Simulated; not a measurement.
**AlNH₄: single-point calculation**

AlNH₄, computed with RKS PBE-D4/def2-TZVPP.

The geometry comes from this level: PBE0-D4/def2-TZVP.

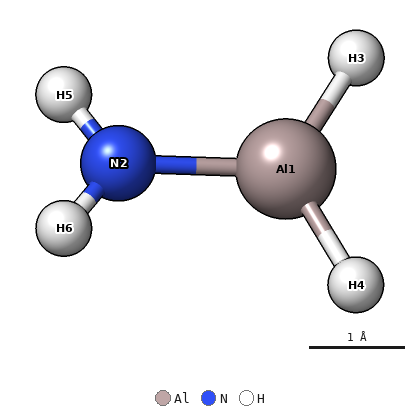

The structure (ball-and-stick view, seen at a tilt; atoms are numbered from 1 in the order of the input). Sticks mark near contacts.

## Input
```yaml
crystal:
  periodic: [false, false, false]
  atoms:
    - {symbol: Al, position_ang: [-0.814927, -1.198380, 0.665874]}
    - {symbol: N, position_ang: [-1.390714, 0.457573, 0.451548]}
    - {symbol: H, position_ang: [-1.106372, -2.240911, -0.489655]}
    - {symbol: H, position_ang: [-0.040092, -1.543580, 2.002968]}
    - {symbol: H, position_ang: [-1.894686, 0.793178, -0.353319]}
    - {symbol: H, position_ang: [-1.261962, 1.202286, 1.117409]}
basis:
  gaussian: {orbitals: def2-TZVPP}
hamiltonian: {xc: pbe, dispersion: d4}
```

Launch command:
```bash
dft run in.yaml --threads 4 --pin off --events-out ev --progress --plain --max-ram 9574MiB
```

## The program's output
```
Functional definition: PBE
  name "PBE"
  cite "Perdew, Burke & Ernzerhof, Phys. Rev. Lett. 77, 3865 (1996) doi:10.1103/PhysRevLett.77.3865"
  parent pbe
  parameter kappa = 0.804
  parameter beta = 0.06672455060314922
  exchange = pbe_x(kappa = kappa, mu = beta*pi^2/3)
  correlation = pbe_c(beta = beta)
660 factors; their error is unknown
mean field evaluation 1: about -8136.8334 eV, gradient 7.5e1 eV
mean field evaluation 2: about -8083.5922 eV, gradient 1.4e2 eV
mean field evaluation 4: about -8147.6897 eV, gradient 5.7e0 eV
mean field evaluation 8: about -8147.8007 eV, gradient 6.6e-2 eV
mean field -8147.79443780 eV, -299.4259228157 hartree, gradient 5.6e-5 eV, S^2 0.000000; 0 other end points of the search recorded, 0 dependent functions left out
reference -8147.79447753 eV, -299.4259242757 hartree; 12, 12 occupied and 117, 117 virtual orbitals, 660 factors
Total energy: -8147.85819334 eV, -299.4282657886 hartree
```

## Summary

```json
{"quantity": "outcome", "value": "converged"}
{"quantity": "total energy", "value": "−8147.8582 eV"}
{"quantity": "mean-field energy", "value": "−8147.7945 eV"}
{"quantity": "dispersion energy", "value": "−0.0637 eV"}
{"quantity": "SCF solution under orbital rotations", "value": "stable"}
{"quantity": "hardware", "value": "4 threads of Intel Xeon @ 2.50GHz, 180 GiB of memory available, shared host"}
{"quantity": "wall time", "value": "1.2 s (CPU time 2.9 s)"}
{"quantity": "peak memory", "value": "0.49 GiB"}
```
